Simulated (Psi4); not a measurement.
**C4H4O (furan) at TPSSh/def2-SVP**

Aim: the vertical ionisation energy of C4H4O (furan) at TPSSh/def2-SVP, from 2 runs. 

The calculation is run with Psi4 1.11.

1 further run of the same task is left out (set aside as unsound or not needed).

**Experimental background.**

NIST CCCBDB quotes, for the gas: dipole moment 0.66 D.

The results are compared with them further down.

### Step 1. The structure to begin with

The species is C4H4O (9 atoms), meant as a singlet with charge 0. SMILES: `c1ccoc1`. Geometry: relaxed at PBE0-D4/def2-TZVP.

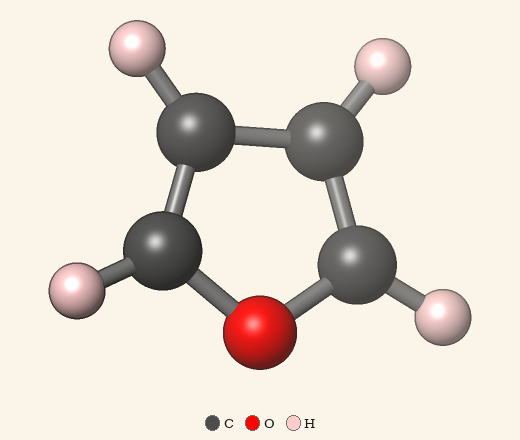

Viewed from a chosen angle; carbon dark grey, oxygen red, hydrogen pink.

### Step 2. Energy and gradient at TPSSh/def2-SVP

Input file job.dat:

```
memory 1600 MB

molecule {
  C      0.281100     0.977400    -0.084000
  C      0.817600    -0.248800    -0.579600
  C     -0.000500    -1.224800    -0.122600
  O     -1.001000    -0.697400     0.616400
  C     -0.817300     0.641100     0.630900
  H      0.663600     1.973100    -0.240900
  H      1.694300    -0.382300    -1.192800
  H     -0.006600    -2.296600    -0.230700
  H     -1.542600     1.212000     1.186300
  symmetry c1
  no_reorient
  no_com
}

set {
  basis                def2-SVP
  puream               true
  e_convergence        1e-09
  d_convergence        1e-08
  scf_type             pk
  dft_radial_points    99
  dft_spherical_points 590
}

E, wfn = gradient("tpssh", return_wfn=True)
```

On the command line:

```
$ psi4 job.dat job.out -n 1
```

job.out (excerpt; [...] marks lines left out):

```text
[...]
  Running in c1 symmetry.
[...]
  Nuclear repulsion =  161.791643893696119
[...]
  Multiplicity = 1
[...]
  Nalpha       = 18
  Nbeta        = 18
[...]
    Number of basis functions: 90
[...]
   @RKS iter   1:  -229.59525249955800    9.00117e-02   7.69696e-03 ADIIS/DIIS
[...]
   @RKS iter  12:  -229.87292999009151   -9.09495e-13   8.59340e-10 DIIS
[...]
    Orbital Energies [Eh]
    ---------------------
    Doubly Occupied:
       1A    -19.124415     2A    -10.168685     3A    -10.168674
       4A    -10.121394     5A    -10.121169     6A     -1.081103
       7A     -0.771405     8A     -0.719124     9A     -0.577817
      10A     -0.545649    11A     -0.522522    12A     -0.434855
      13A     -0.428479    14A     -0.392265    15A     -0.380577
      16A     -0.351325    17A     -0.267904    18A     -0.220316
[...]
  @RKS Final Energy:  -229.87292999009151
   => Energetics <=
    Nuclear Repulsion Energy =            161.7916438936961185
    One-Electron Energy =                -630.8091144950947182
    Two-Electron Energy =                 267.9036561602249549
    DFT Exchange-Correlation Energy =     -28.7591155489178547
    Empirical Dispersion Energy =           0.0000000000000000
    VV10 Nonlocal Energy =                  0.0000000000000000
    Total Energy =                       -229.8729299900915066
[...]
 Multipole Moments:
 ------------------------------------------------------------------------------------
     Multipole            Electronic (a.u.)      Nuclear  (a.u.)        Total (a.u.)
 ------------------------------------------------------------------------------------
 L = 1.  Multiply by 2.5417464519 to convert [e a0] to [Debye]
 Dipole X            :         10.5733401          -10.4197609            0.1535792
 Dipole Y            :          8.0488732           -7.9436527            0.1052204
 Dipole Z            :         -6.7482576            6.6542926           -0.0939650
 Magnitude           :                                                    0.2085362
[...]
  -Total Gradient:
     Atom            X                  Y                   Z
    ------   -----------------  -----------------  -----------------
       1       -0.006465952706    -0.003561869644     0.004126319302
       2       -0.005975512203    -0.004914395601     0.003504346377
       3        0.003193932667     0.007434830022    -0.001382071900
       4        0.005984788610     0.004025453537    -0.003632836200
       5        0.006724836049    -0.000583784954    -0.004730597896
       6       -0.002699702165    -0.006427696379     0.001177449510
       7       -0.005761716347     0.000611886214     0.003996727228
       8        0.000272668206     0.006792092748     0.000528611677
       9        0.004721969828    -0.003380131713    -0.003585041989
[...]
```

It took 74 s on 1 thread of Intel Xeon Platinum 8259CL at 2.50GHz (Skylake/Cascade Lake), shared host; peak memory 0.94 GiB.

### Step 3. The doublet cation at the same level

Input file c4h4o.in:

```
memory 1600 mb

molecule system {
  1 2
  C      0.281100     0.977400    -0.084000
  C      0.817600    -0.248800    -0.579600
  C     -0.000500    -1.224800    -0.122600
  O     -1.001000    -0.697400     0.616400
  C     -0.817300     0.641100     0.630900
  H      0.663600     1.973100    -0.240900
  H      1.694300    -0.382300    -1.192800
  H     -0.006600    -2.296600    -0.230700
  H     -1.542600     1.212000     1.186300
  symmetry c1
  no_reorient
  no_com
}

set basis def2-SVP
set reference uks
set puream true
set e_convergence 1e-09
set d_convergence 1e-08
set scf_type pk
set dft_radial_points 99
set dft_spherical_points 590
set maxiter 200

e, wfn = gradient("tpssh", return_wfn=True)
oeprop(wfn, "LOWDIN_CHARGES", "MULLIKEN_CHARGES", "QUADRUPOLE", title="TPSSH")
```

On the command line:

```
$ psi4 c4h4o.in c4h4o.out -n 1
```

c4h4o.out (excerpt; [...] marks lines left out):

```text
[...]
  Running in c1 symmetry.
[...]
  Nuclear repulsion =  161.791643893696119
[...]
  Multiplicity = 2
[...]
  Nalpha       = 18
  Nbeta        = 17
[...]
    Number of basis functions: 90
[...]
   @UKS iter   1:  -229.40880137866023    2.76463e-01   5.51625e-03 ADIIS/DIIS
[...]
   @UKS iter  14:  -229.54776420768030   -8.52651e-14   9.17606e-09 DIIS
[...]
   @S^2 Observed:                7.607845186E-01
[...]
  @UKS Final Energy:  -229.54776420768030
   => Energetics <=
    Nuclear Repulsion Energy =            161.7916438936961185
    One-Electron Energy =                -621.2479882944874134
    Two-Electron Energy =                 258.3934173407105277
    DFT Exchange-Correlation Energy =     -28.4848371475995386
    Empirical Dispersion Energy =           0.0000000000000000
    VV10 Nonlocal Energy =                  0.0000000000000000
    Total Energy =                       -229.5477642076803022
[...]
  -Total Gradient:
     Atom            X                  Y                   Z
    ------   -----------------  -----------------  -----------------
       1       -0.054774355628     0.011255766695     0.038673151207
       2       -0.022020145892    -0.063813209353     0.008309393321
       3        0.035605013522     0.024268424072    -0.021771022369
       4        0.009372262341     0.006382654106    -0.005707562955
       5        0.035502048285     0.024461203652    -0.021760359023
       6       -0.003657072270    -0.007542402720     0.001707790318
       7       -0.007024185985     0.000207535232     0.004821683107
       8       -0.000025512932     0.010422726935     0.001106628570
       9        0.007014682535    -0.005648006612    -0.005375212347
[...]
  Mulliken Charges: (a.u.)
   Center  Symbol    Alpha    Beta     Spin     Total
       1     C     3.02417  2.95797  0.06620  0.01786
       2     C     3.02435  2.95783  0.06651  0.01782
       3     C     3.09581  2.59527  0.50054  0.30891
       4     O     4.05324  4.13014 -0.07690 -0.18338
       5     C     3.09586  2.59525  0.50061  0.30889
       6     H     0.43471  0.43993 -0.00522  0.12536
       7     H     0.43469  0.43992 -0.00523  0.12539
       8     H     0.41859  0.44183 -0.02325  0.13958
       9     H     0.41859  0.44184 -0.02325  0.13957
   Total alpha = 18.00000, Total beta = 17.00000, Total charge =  1.00000
[...]
```

Run time: 2.1 min. Hardware: 1 thread of Intel Xeon Platinum 8259CL at 2.50GHz (Skylake/Cascade Lake), shared host; peak memory 0.94 GiB.

### Step 4. What came out

Level: TPSSh/def2-SVP.

```
                                          quantity          value
                       singlet C4H4O: total energy  -229.87293 Eh
                      singlet C4H4O: dipole moment         0.53 D
                        singlet C4H4O: HOMO energy       -6.00 eV
                        singlet C4H4O: LUMO energy        0.06 eV
                      singlet C4H4O: HOMO–LUMO gap        6.06 eV
           singlet C4H4O: largest force on an atom     0.437 eV/Å
                      doublet cation: total energy  -229.54776 Eh
doublet cation: HOMO energy (highest over α and β)      -14.08 eV
 doublet cation: LUMO energy (lowest over α and β)      -11.68 eV
                              doublet cation: ⟨S²⟩          0.761
          doublet cation: largest force on an atom     3.497 eV/Å
vertical ionisation energy (to the doublet cation)       8.848 eV
```

The vertical ionisation energy comes to 8.85 eV (854 kJ/mol). The largest force (singlet C4H4O) is 0.44 eV/Å: the shape isn't a stationary point for this species at this level. The negative HOMO energy of the first species, 6.00 eV, lies 2.85 eV below that difference. At TPSSh/def2-SVP: Experiment gives 0.66 D for the dipole moment (NIST CCCBDB), so the computed value is 0.13 D (20 %) too low.
